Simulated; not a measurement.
# Optical response of a layer of NiHS2 (model structure)

A sheet has no bulk dielectric constant, so the results for NiHS2 (model structure) are given per area. The cell was made here by substitution or stacking, whether or not such a phase is known.

Program: an electronic-structure code. Level of theory: DFT, PBE+U, plane-wave PAW, default files, scalar-relativistic, independent-particle optical response without local fields. Results are calculated unless marked as measured.

### Step 1. Set-up

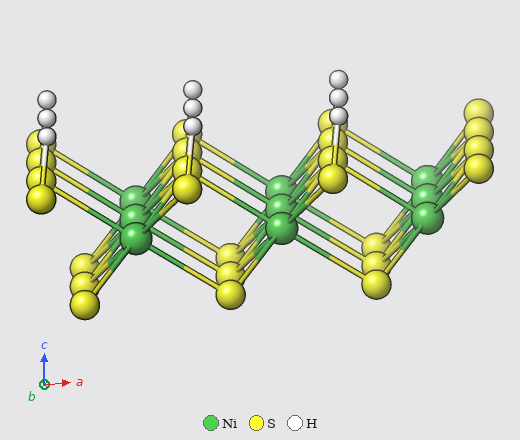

The starting structure, seen nearly edge on (nickel green, sulfur yellow, hydrogen white). 3×3×1 cells are drawn. Some periodic images of atoms are drawn too.

The cell holds 4 atoms: 1 Ni, 2 S and 1 H. Its edges and angles: a = 3.774 Å, b = 3.774 Å, c = 31.395 Å, α = 90.0°, β = 90.0°, γ = 56.1°. All O replaced by S in a single layer of NiHO2. Vacuum lies along c. The height across the vacuum is the one that the program set for its solve, not the one typed.

Coordinates:

```cif
data_structure
_symmetry_space_group_name_H-M 'P 1'
_symmetry_Int_Tables_number 1
_cell_length_a 3.7739
_cell_length_b 3.7739
_cell_length_c 31.3948
_cell_angle_alpha 90.000
_cell_angle_beta 90.000
_cell_angle_gamma 56.115
_cell_volume 371.20
loop_
_atom_site_label
_atom_site_type_symbol
_atom_site_fract_x
_atom_site_fract_y
_atom_site_fract_z
_atom_site_occupancy
Ni1 Ni 0.64932 0.64932 0.28171 1
S2 S 0.00000 0.00000 0.32153 1
S3 S 0.29887 0.29887 0.24293 1
H4 H 0.03903 0.03903 0.36389 1
```

### Step 2. Relaxation

Spectra hang on bond lengths, so the cell is first brought to its minimum.

This step: DFT, PBE+U, plane-wave PAW, default files, scalar-relativistic, relaxation.

File input.yaml:

```yaml
crystal:
  lattice:
    - [3.77393995, 0.0, 0.0]
    - [2.10405227, 3.13298369, 0.0]
    - [0.0, 0.0, 19.05109177]
  atoms:
    - { symbol: Ni, position: [0.64932007, 0.64932007, 0.46423671], spin: 1.0 }
    - { symbol: S, position: [0.0, 0.0, 0.5298526] }
    - { symbol: S, position: [0.29886798, 0.29886798, 0.40033677] }
    - { symbol: H, position: [0.03902618, 0.03902618, 0.59966323] }
  periodic: [true, true, false]
magnetization:
  spin_polarized: true
kpoints:
  mp_grid: { grid: [9, 9, 1] }
scf:
  occupations: { method: fermi_dirac, width: 0.05 }
hamiltonian:
  xc: pbe
  pseudopotentials: { kind: paw }
  hubbard: [{ species: Ni, l: d, u_eff: 6.2 }]
output:
  forces: true
  stress: true
relax:
  f_tol: 0.02
  max_steps: 50
  cell: {}
```

The run is started by

```sh
$ dft run input.yaml --threads 4 --pin off --max-ram 8192MiB --backend cpu --events-out ev --progress --plain --runs-dir out
```

Numbers of over 12 decimals in the logs are rounded to 6 here.

Log:

```text
Warning: crystal.periodic: the lattice vector that does not repeat stood 0.000° off the slab's normal, 19.051 Å along it as the deck builds it. The run solves the slab on a vector along the normal, 31.395 Å long, with every atom where it was (on the deck's vector they left 15.25 Å outside them, and the widest stretch free of ions among them is 1.33 Å). A fractional position that the run reports is one of the run's ce [...]
crystal.periodic: the lattice vector that does not repeat stood 0.000° off the slab's normal, 19.051 Å along it as the deck builds it. The run solves the slab on a vector along the normal, 31.395 Å long, with every atom where it was (on the deck's vector they left 15.25 Å outside them, and the widest stretch free of ions among them is 1.33 Å). A fractional position that the run reports is one of the run's cell, which [...]
Ni: projections on atomic orbitals take those of the free atom [Ne] 3s2 3p6 3d8 4s2, of charge +0.00 (hamiltonian.pseudopotentials.projection_atoms); the dataset's partial waves leave at most 1.6e-6 of an orbital's norm unspanned inside its sphere
S: projections on atomic orbitals take those of the free atom [Ne] 3s2 3p4, of charge +0.00 (hamiltonian.pseudopotentials.projection_atoms); the dataset's partial waves leave at most 1.6e-7 of an orbital's norm unspanned inside its sphere
H: projections on atomic orbitals take those of the free atom 1s1, of charge +0.00 (hamiltonian.pseudopotentials.projection_atoms); the dataset's partial waves leave at most 1.2e-11 of an orbital's norm unspanned inside its sphere
Engine: dft, aarch64-unknown-linux-gnu
Pseudopotentials: kind: paw
Pseudopotential: Ni, paw, valence charge 18, recommended cutoff 420 eV (normal), Ni.paw
Pseudopotential: S, paw, valence charge 6, recommended cutoff 420 eV (normal), S.paw
Pseudopotential: H, paw, valence charge 1, recommended cutoff 420 eV (normal), H.paw
Functional definition: PBE
  parameter kappa = 0.804
  parameter beta = 0.066725
  exchange = pbe_x(kappa = kappa, mu = beta*pi^2/3)
  correlation = pbe_c(beta = beta)
Crystal: 4 atoms, lattice volume = 371.202 Å³
Basis set: ecut = 420 eV, 7219 PW (Γ), exchange–correlation on 54×54×432 points (8 copies of the dense FFT grid, shifted against one another)
Bands: 20, of which v1, the nominal top of the filled ones, is band 16 counted from 1 (15 counted from 0)
Symmetry: 2 space group operations
Space group: Cm (ITA 8), of the structure as read, at distance tolerance 7.2e-5 Å
Magnetic group: BNS 8.32 (UNI 39), of the structure as read, at distance tolerance 7.2e-5 Å
k-points: 25 of 81 (time reversal used)
Non-local potential: Ni, projectors of the file, l = 0: 3, l = 1: 2, l = 2: 3, l = 3: 1
Non-local potential: S, projectors of the file, l = 0: 2, l = 1: 2, l = 2: 2
Non-local potential: H, projectors of the file, l = 0: 2, l = 1: 1
PAW form: soft (Blöchl's): semilocal exchange-correlation on the pseudo side does not see the compensation charge
PAW one-centre angular grid: Ni, 590 points (default); XC on 64 Gauss nodes
PAW one-centre angular grid: S, 110 points (default); XC on 64 Gauss nodes
PAW one-centre angular grid: H, 110 points (default); XC on 64 Gauss nodes
Initial density: superposition of atomic densities (neutral atoms: chi_scale 0, normalization atom)
Starting moments: Σ|m| = 1 μB on 1 of 4 sites
Initial wavefunctions: pseudopotential atomic-orbital guess
Functional: x = pbe(κ = 0.804, μ = 0.219515), c = pbe(β = 0.066725)
SCF iter   1: F=—  HF=-7657.836210 eV  |F-HF|=—  |Δ(HF+E_count)|=         —  Δρ=4.96e-2 (↑1.79e-2 ↓4.96e-2)  dr2=1.54e1  dr2_m=9.35e-1  M=0.464 μB ∫|m|=0.494 μB  β_m=0.30  ethr=3.10e-3  ⟨swp⟩=13.0  Hψ=8219  notcnv=0
preconditioner: auto → none  [metal: Δε(μ)=0.034 eV  Ē_g=9.349 eV  σ=0.050 eV  W_gap=0.17  n_scr=18 (ndim 8)  ℏωp=9.2 eV  f_vac=0.778  D(μ)=3.25/eV (n_scr^D=12)  sad-step TF]
SCF iter   2: F=—  HF=-7657.518260 eV  |F-HF|=—  |Δ(HF+E_count)|=   3.18e-1  Δρ=3.33e-2 (↑2.30e-2 ↓3.33e-2)  dr2=8.07e0  dr2_m=2.03e-1  M=1.000 μB ∫|m|=1.129 μB  β_m=1.00  ethr=3.10e-3  ⟨swp⟩=3.8  Hψ=2922  notcnv=0  defer=3
SCF iter   3: F=—  HF=-7656.987097 eV  |F-HF|=—  |Δ(HF+E_count)|=   5.31e-1  Δρ=8.75e-3 (↑8.19e-3 ↓8.75e-3)  dr2=2.31e0  dr2_m=3.71e-2  M=0.993 μB ∫|m|=1.139 μB  β_m=0.30  ethr=3.10e-3  ⟨swp⟩=4.5  Hψ=2761  notcnv=0
SCF iter   4: F=—  HF=-7657.116996 eV  |F-HF|=—  |Δ(HF+E_count)|=   1.30e-1  Δρ=8.94e-3 (↑6.82e-3 ↓8.94e-3)  dr2=2.20e0  dr2_m=1.20e-2  M=1.000 μB ∫|m|=1.199 μB  β_m=1.00  ethr=3.10e-3  ⟨swp⟩=4.1  Hψ=2356  notcnv=0
SCF iter   5: F=—  HF=-7657.064819 eV  |F-HF|=—  |Δ(HF+E_count)|=   5.22e-2  Δρ=3.48e-3 (↑3.48e-3 ↓2.79e-3)  dr2=1.44e-1  dr2_m=4.05e-3  M=1.000 μB ∫|m|=1.241 μB  β_m=1.00  ethr=3.10e-3  ⟨swp⟩=3.8  Hψ=2066  notcnv=0
SCF iter   6: F=—  HF=-7657.163889 eV  |F-HF|=—  |Δ(HF+E_count)|=   9.91e-2  Δρ=3.25e-3 (↑2.14e-3 ↓3.25e-3)  dr2=1.50e-2  dr2_m=1.83e-2  M=1.000 μB ∫|m|=1.324 μB  β_m=1.00  ethr=4.63e-4  ⟨swp⟩=3.8  Hψ=1821  notcnv=0
SCF iter   7: F=—  HF=-7657.241003 eV  |F-HF|=—  |Δ(HF+E_count)|=   7.71e-2  Δρ=4.48e-3 (↑4.29e-4 ↓4.48e-3)  dr2=6.80e-2  dr2_m=1.54e-2  M=1.000 μB ∫|m|=1.410 μB  β_m=1.00  ethr=4.83e-5  ⟨swp⟩=3.1  Hψ=2486  notcnv=0
SCF iter   8: F=—  HF=-7657.298133 eV  |F-HF|=—  |Δ(HF+E_count)|=   5.71e-2  Δρ=1.80e-3 (↑9.08e-4 ↓1.80e-3)  dr2=5.70e-3  dr2_m=5.35e-3  M=1.000 μB ∫|m|=1.463 μB  β_m=1.00  ethr=4.83e-5  ⟨swp⟩=3.6  Hψ=2471  notcnv=0  defer=1
SCF iter   9: F=—  HF=-7657.353255 eV  |F-HF|=—  |Δ(HF+E_count)|=   5.51e-2  Δρ=1.95e-3 (↑1.95e-3 ↓8.48e-4)  dr2=2.60e-2  dr2_m=1.14e-3  M=1.000 μB ∫|m|=1.486 μB  β_m=1.00  ethr=1.84e-5  ⟨swp⟩=3.0  Hψ=2363  notcnv=0  defer=2
SCF iter  10: F=—  HF=-7657.399752 eV  |F-HF|=—  |Δ(HF+E_count)|=   4.65e-2  Δρ=4.66e-3 (↑4.79e-4 ↓4.66e-3)  dr2=8.49e-2  dr2_m=1.72e-2  M=1.000 μB ∫|m|=1.596 μB  β_m=1.00  ethr=1.84e-5  ⟨swp⟩=3.2  Hψ=2319  notcnv=0  defer=2
SCF iter  11: F=—  HF=-7657.419682 eV  |F-HF|=—  |Δ(HF+E_count)|=   1.99e-2  Δρ=1.51e-3 (↑2.97e-4 ↓1.51e-3)  dr2=1.03e-2  dr2_m=1.67e-3  M=1.000 μB ∫|m|=1.634 μB  β_m=1.00  ethr=1.84e-5  ⟨swp⟩=3.2  Hψ=2365  notcnv=0  defer=3
SCF iter  12: F=—  HF=-7657.450864 eV  |F-HF|=—  |Δ(HF+E_count)|=   3.12e-2  Δρ=2.34e-3 (↑4.91e-4 ↓2.34e-3)  dr2=2.82e-2  dr2_m=3.24e-3  M=1.000 μB ∫|m|=1.691 μB  β_m=1.00  ethr=1.84e-5  ⟨swp⟩=2.1  Hψ=1664  notcnv=0  defer=6
SCF iter  13: F=—  HF=-7657.470438 eV  |F-HF|=—  |Δ(HF+E_count)|=   1.96e-2  Δρ=1.98e-3 (↑6.06e-4 ↓1.98e-3)  dr2=2.45e-2  dr2_m=1.82e-3  M=1.000 μB ∫|m|=1.736 μB  β_m=1.00  ethr=1.84e-5  ⟨swp⟩=2.2  Hψ=1553  notcnv=0  defer=6
[...]
SCF iter  21: F=—  HF=-7657.782799 eV  |F-HF|=—  |Δ(HF+E_count)|=   2.21e-4  Δρ=1.85e-4 (↑3.54e-5 ↓1.85e-4)  dr2=8.55e-5  dr2_m=2.77e-5  M=1.000 μB ∫|m|=1.565 μB  β_m=0.81  ethr=6.61e-7  ⟨swp⟩=2.9  Hψ=2028  notcnv=0  defer=12
SCF iter  22: F=—  HF=-7657.783027 eV  |F-HF|=—  |Δ(HF+E_count)|=   2.29e-4  Δρ=1.06e-4 (↑4.31e-5 ↓1.06e-4)  dr2=3.80e-5  dr2_m=1.05e-5  M=1.000 μB ∫|m|=1.571 μB  β_m=0.90  ethr=2.76e-7  ⟨swp⟩=3.1  Hψ=2079  notcnv=0  defer=12
SCF iter  23: F=—  HF=-7657.783278 eV  |F-HF|=—  |Δ(HF+E_count)|=   2.50e-4  Δρ=1.02e-4 (↑4.58e-5 ↓1.02e-4)  dr2=6.01e-5  dr2_m=7.51e-6  M=1.000 μB ∫|m|=1.580 μB  β_m=0.95  ethr=1.23e-7  ⟨swp⟩=3.2  Hψ=2261  notcnv=0  defer=12
SCF iter  24: F=—  HF=-7657.783427 eV  |F-HF|=—  |Δ(HF+E_count)|=   1.49e-4  Δρ=6.37e-5 (↑6.37e-5 ↓5.53e-5)  dr2=7.83e-5  dr2_m=4.20e-6  M=1.000 μB ∫|m|=1.586 μB  β_m=0.90  ethr=1.23e-7  ⟨swp⟩=2.5  Hψ=1954  notcnv=0  defer=12
SCF iter  25: F=—  HF=-7657.783474 eV  |F-HF|=—  |Δ(HF+E_count)|=   4.71e-5  Δρ=1.40e-4 (↑4.30e-5 ↓1.40e-4)  dr2=1.14e-4  dr2_m=9.52e-6  M=1.000 μB ∫|m|=1.586 μB  β_m=0.89  ethr=1.23e-7  ⟨swp⟩=3.5  Hψ=2337  notcnv=0  defer=12
SCF iter  26: F=—  HF=-7657.783503 eV  |F-HF|=—  |Δ(HF+E_count)|=   2.99e-5  Δρ=1.09e-4 (↑2.43e-5 ↓1.09e-4)  dr2=5.85e-5  dr2_m=8.45e-6  M=1.000 μB ∫|m|=1.585 μB  β_m=0.85  ethr=1.23e-7  ⟨swp⟩=2.1  Hψ=1468  notcnv=0  defer=12
SCF iter  27: F=—  HF=-7657.783561 eV  |F-HF|=—  |Δ(HF+E_count)|=   5.79e-5  Δρ=5.41e-5 (↑5.41e-5 ↓5.15e-5)  dr2=2.45e-4  dr2_m=1.47e-6  M=1.000 μB ∫|m|=1.583 μB  β_m=0.41  ethr=1.23e-7  ⟨swp⟩=3.2  Hψ=2130  notcnv=0  defer=12  recentre
SCF iter  28: F=—  HF=-7657.783533 eV  |F-HF|=—  |Δ(HF+E_count)|=   2.82e-5  Δρ=3.98e-5 (↑1.39e-5 ↓3.98e-5)  dr2=1.43e-5  dr2_m=1.66e-6  M=1.000 μB ∫|m|=1.582 μB  β_m=0.56  ethr=1.23e-7  ⟨swp⟩=2.3  Hψ=1536  notcnv=0  defer=12
SCF iter  29: F=—  HF=-7657.783551 eV  |F-HF|=—  |Δ(HF+E_count)|=   1.82e-5  Δρ=1.99e-5 (↑1.21e-5 ↓1.99e-5)  dr2=1.65e-6  dr2_m=3.32e-7  M=1.000 μB ∫|m|=1.581 μB  β_m=0.57  ethr=4.61e-8  ⟨swp⟩=2.7  Hψ=1949  notcnv=0  defer=12
SCF iter  30: F=—  HF=-7657.783552 eV  |F-HF|=—  |Δ(HF+E_count)|=   6.23e-7  Δρ=2.01e-5 (↑1.10e-5 ↓2.01e-5)  dr2=2.17e-6  dr2_m=1.47e-7  M=1.000 μB ∫|m|=1.581 μB  β_m=0.49  ethr=5.33e-9  ⟨swp⟩=2.9  Hψ=2067  notcnv=0  defer=12
SCF iter  31: F=—  HF=-7657.783552 eV  |F-HF|=—  |Δ(HF+E_count)|=   2.34e-8  Δρ=1.01e-5 (↑5.14e-6 ↓1.01e-5)  dr2=4.38e-7  dr2_m=5.25e-8  M=1.000 μB ∫|m|=1.581 μB  β_m=0.75  ethr=5.33e-9  ⟨swp⟩=2.7  Hψ=1581  notcnv=0  defer=12
iter 32 did not close the SCF: its close was put off for a magnetic moment that had not settled (scf_convergence_deferred on its scf_iter line)
SCF iter  32: F=-7657.783552 eV  HF=-7657.783552 eV  |F-HF|=1.62e-8  |Δ(HF+E_count)|=   1.77e-7  Δρ=3.98e-6 (↑1.51e-6 ↓3.98e-6)  dr2=5.39e-8  dr2_m=1.16e-8  M=1.000 μB ∫|m|=1.581 μB  β_m=0.73  ethr=3.23e-10  ⟨swp⟩=2.0  Hψ=3466  notcnv=0
SCF iter  33: F=-7657.783552 eV  HF=-7657.783552 eV  |F-HF|=7.69e-9  |Δ(HF+E_count)|=   4.76e-8  Δρ=2.10e-6 (↑4.66e-7 ↓2.10e-6)  dr2=6.24e-9  dr2_m=4.03e-9  M=1.000 μB ∫|m|=1.581 μB  ethr=1.74e-10  ⟨swp⟩=1.2  Hψ=2951  notcnv=0
SCF 1 converged in 33 iterations: F = -7657.783552 eV  dr2 = 6.24e-9
Symmetry: 1 space group operations
k-points: 41 of 81 (time reversal used)
Initial density: read from a saved state, or passed on in memory by an earlier SCF of this step, an earlier step, the calling program or the single point that the run made first
Initial wavefunctions: those read from a saved state, or passed on in memory by an earlier step or the calling program
iter 1 solved again at ethr=1.98e-11 eV; its pass at ethr=3.23e-6 eV (dr2=6.13e-9 eV) is discarded
SCF iter   1: F=—  HF=-7657.783552 eV  |F-HF|=—  |Δ(HF+E_count)|=         —  Δρ=2.10e-6 (↑4.67e-7 ↓2.10e-6)  dr2=6.12e-9  dr2_m=4.02e-9  M=1.000 μB ∫|m|=1.581 μB  ethr=1.98e-11  ⟨swp⟩=1.4  Hψ=12378  notcnv=0
spin=Collinear: Resta preconditioning applied to the charge; magnetization (m = ρ↑ − ρ↓) channel mixes plain (no charge-response kernel on spin).
SCF iter   2: F=—  HF=-7657.780715 eV  |F-HF|=—  |Δ(HF+E_count)|=   2.84e-3  Δρ=7.58e-4 (↑4.40e-4 ↓7.58e-4)  dr2=4.93e-3  dr2_m=9.77e-5  M=1.000 μB ∫|m|=1.576 μB  ethr=3.23e-6  ⟨swp⟩=1.4  Hψ=10944  notcnv=0
preconditioner: auto → none  [metal: Δε(μ)=0.107 eV  Ē_g=9.529 eV  σ=0.050 eV  W_gap=0.49  n_scr=18 (ndim 8)  ℏωp=9.5 eV  f_vac=0.792  D(μ)=0.59/eV (n_scr^D=4)]
SCF iter   3: F=—  HF=-7657.783441 eV  |F-HF|=—  |Δ(HF+E_count)|=   2.73e-3  Δρ=1.95e-4 (↑4.58e-5 ↓1.95e-4)  dr2=1.62e-4  dr2_m=2.40e-5  M=1.000 μB ∫|m|=1.583 μB  ethr=3.23e-6  ⟨swp⟩=1.7  Hψ=4746  notcnv=0
SCF iter   4: F=—  HF=-7657.783550 eV  |F-HF|=—  |Δ(HF+E_count)|=   1.09e-4  Δρ=3.08e-5 (↑2.32e-5 ↓3.08e-5)  dr2=9.19e-6  dr2_m=1.19e-7  M=1.000 μB ∫|m|=1.580 μB  ethr=8.19e-7  ⟨swp⟩=1.0  Hψ=3611  notcnv=0
a single-point calculation of the run's input, under the relaxation's own `scf.mixing.negative_modes` where the relaxation goes by `scf.lower_state_search: light` itself or types `scf.max_iter`, was made at the relaxed geometry, from the atoms, in 37 SCF iterations in all. It converged +0.0 meV from the relaxation's final energy, with moments (1.19, -0.01, -0.13, 0.00 Bohr magnetons, atom by atom), which does not count as lower, and the relaxation's result stands. No further magnetic order was relaxed to its end, and one can end lower (see `relax.adjacent_minimum`).
SCF converged after 17 iterations
Magnetization: 1.0000 μB (16.0000 up, 15.0000 down)
Absolute magnetization: 1.5797 μB (∫|ρ↑−ρ↓|, with the PAW one-centre terms)
Spin contamination: 0.1729 ħ² per cell (⟨S²⟩ above its minimum at these occupations)
Per-site moments (μB) at R_I (Å): [(1.186194, 0.944574), (-0.00761469, 0.560952), (-0.125107, 0.944574), (0.00317033, 0.560952)]
Free energy (F): -7657.783552 eV
Harris-Foulkes:  -7657.783552 eV  (|F-HF|=4.73e-11)
Internal energy: -7657.778750 eV  (E = F + TS)
E sigma→0 (E₀):  -7657.781151 eV
Entropy (-TS):   -0.004802 eV (-1.201 meV/atom)
Fermi energy:    -5.495505 eV
--- Per-component energies (eV) ---
  E_band       = -887.471725
  E_kinetic    = 502.674880
  E_local      = -56972.988027  (includes V_loc(G=0)·N_el)
  E_nonlocal   = 696.940196
  E_hartree    = 27867.951176
  E_xc         = -284.852954
  E_vxc        = -291.508554  (∫ρ·V_xc dr)
  E_hubbard    = 1.631771  (on-site DFT+U / exact-exchange correction)
  E_vhub       = -23.068090  (the Hubbard potential's part of the band-sum identity)
  E_paw        = -2831.158181  (= ΣΔE_a)
  E_vpaw       = -535.423573  (= ΣTr[D̂ρ^β])
  E_aug_tail   = -0.000668  (compensation charges beyond the density's cutoff)
  E_ewald      = 23362.023056
  E_smearing   = -0.004802  (= −TS)
  E_closure    = -0.000000  (closes the sum)
  Σ components = -7657.783552   (vs F -7657.783552, Δ=0.00e0)
--- Forces (eV/Å), atoms counted from 1 ---
  atom   1  Ni     0.00127569     0.00067995    -0.00248527
  atom   2  S     -0.00492877    -0.00262704    -0.00214118
  atom   3  S      0.00072041     0.00038398     0.00095081
  atom   4  H      0.00293326     0.00156344     0.00367473
  max |Σ_I F_I| component: 9.19e-7 eV/Å
--- 2D stress c σ (N/m, compression-positive) ---
        0.001228       0.008044       0.000000
        0.008044      -0.009576      -0.000000
        0.000000      -0.000000      -0.000000
  P = ½ c Tr σ = -0.0042 N/m
--- Relaxed structure (13 steps of the walk, 13 accepted, 1 SCFs on fresh bases) ---
  F+E_penalty+E_count = -7657.78355228 eV   max|allowed force component| = 4.929e-3 eV/Å   (the final SCF, on the basis selected at the relaxed cell)
  cell:  # Å, volume = 352.6729 Å³
    - [3.725362, 0.068343, 0]
    - [2.133705, 3.054553, 0]
    - [0, 0, 31.394773]
  atoms:
    - { symbol: Ni, position: [0.571666, 0.571666, 0.282277] }
    - { symbol: S, position: [-0.000425588, -0.000425588, 0.330197] }
    - { symbol: S, position: [0.234938, 0.234938, 0.247301] }
    - { symbol: H, position: [0.181036, 0.181036, 0.350286] }
```

Elapsed: 4.5 min, on 4 threads of Arm Neoverse V2, shared host; peak memory 1.5 GiB.

With the open boundary the program solves in a cell lengthened to 31.4 Å along the normal; volumes below are of that cell.

Step by step:

| step | energy less that of the first step (eV) | largest force component (eV/Å) | volume (Å³) |
| --- | --- | --- | --- |
| 1 | 0.0000 | 0.5635 | 371.20 |
| 2 | -0.0662 | 0.4310 | 362.71 |
| 3 | -0.1105 | 0.2446 | 351.50 |
| 4 | -0.1337 | 0.5169 | 338.46 |
| 5 | -0.1645 | 0.3189 | 336.15 |
| 6 | -0.2106 | 0.4667 | 340.80 |
| 7 | -0.2189 | 1.0072 | 352.08 |
| 8 | -0.2429 | 0.7512 | 352.41 |
| 9 | -0.2663 | 0.0454 | 351.80 |
| 10 | -0.2663 | 0.0462 | 351.97 |
| 11 | -0.2664 | 0.0389 | 352.20 |
| 12 | -0.2666 | 0.0051 | 352.73 |
| 13 | -0.2666 | 0.0042 | 352.67 |
| 14* | -0.2656 | 0.0049 | 352.67 |
| 14* | -0.2656 | 0.0049 | 352.67 |

Relaxation steps marked * repeat the geometry before them on a plane-wave basis chosen anew for their cell, so energy and pressure can jump there.

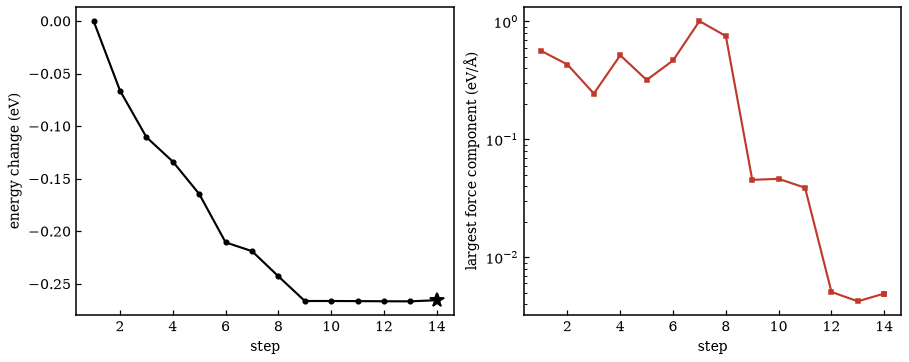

Energy and largest force along the relaxation. Stars mark steps on a basis chosen anew.

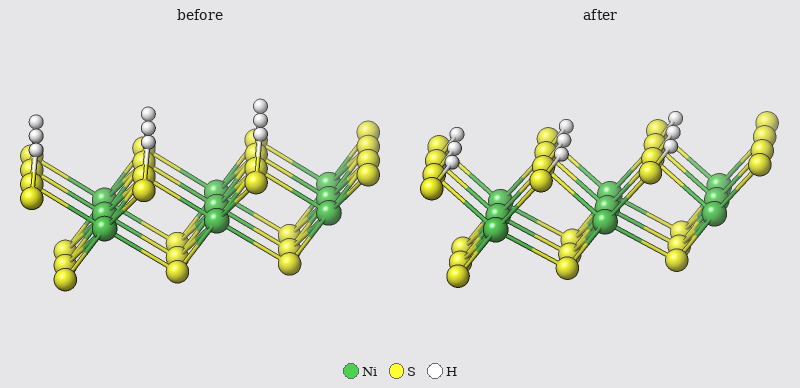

The structure before and after the relaxation, drawn at the same scale. Bonds to atoms that aren't drawn are left out.

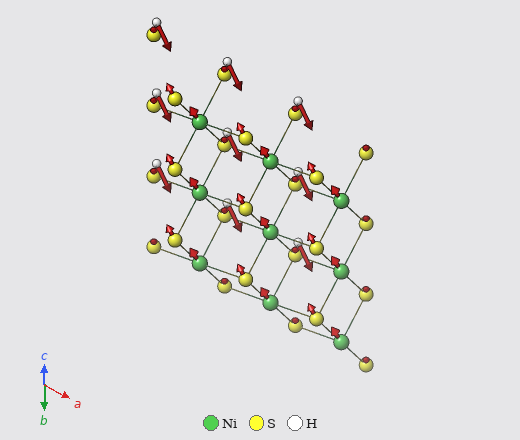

Displacements in the relaxation, exaggerated, measured against the changing cell; the longest in the cell stands for 1.04 Å. 3×3×1 cells are drawn. Some periodic images of atoms are drawn too.

| cell as run | before | after | change |
| --- | --- | --- | --- |
| a (Å) | 3.774 | 3.726 | -1.3 % |
| b (Å) | 3.774 | 3.726 | -1.3 % |
| γ (°) | 56.12 | 54.01 | -3.7 % |

The atoms that moved most (Å, along periodic axes as changes of fractional coordinates times the final cell, across vacuum about the mean position):

| atom | dx | dy | dz | length |
| --- | --- | --- | --- | --- |
| H4 | 0.832 | 0.443 | -0.427 | 1.035 |
| Ni1 | -0.455 | -0.243 | 0.018 | 0.516 |
| S3 | -0.375 | -0.200 | 0.137 | 0.446 |
| S2 | -0.002 | -0.001 | 0.272 | 0.272 |

The relaxed structure:

```xyz
4
Lattice="3.7254 0.0683 0.0000 2.1337 3.0546 0.0000 0.0000 0.0000 31.3948" Properties=species:S:1:pos:R:3
Ni    3.3494    1.7853    8.8620
S    -0.0025   -0.0013   10.3665
S     1.3765    0.7337    7.7640
H     1.0607    0.5654   10.9972
```

The relaxation ends with a largest force component of 0.0049 eV/Å.

[end of part 1 of 2]

[Logs are printed without paths, hosts, clocks, repeated set-up lines and the standing remarks that a program may print on its own settings, such as how far it seeks lower states.]

[Hosts, paths, dates, database ids (printed as entryN), source tags and the programs' standing remarks are cut or masked in the printed files.]
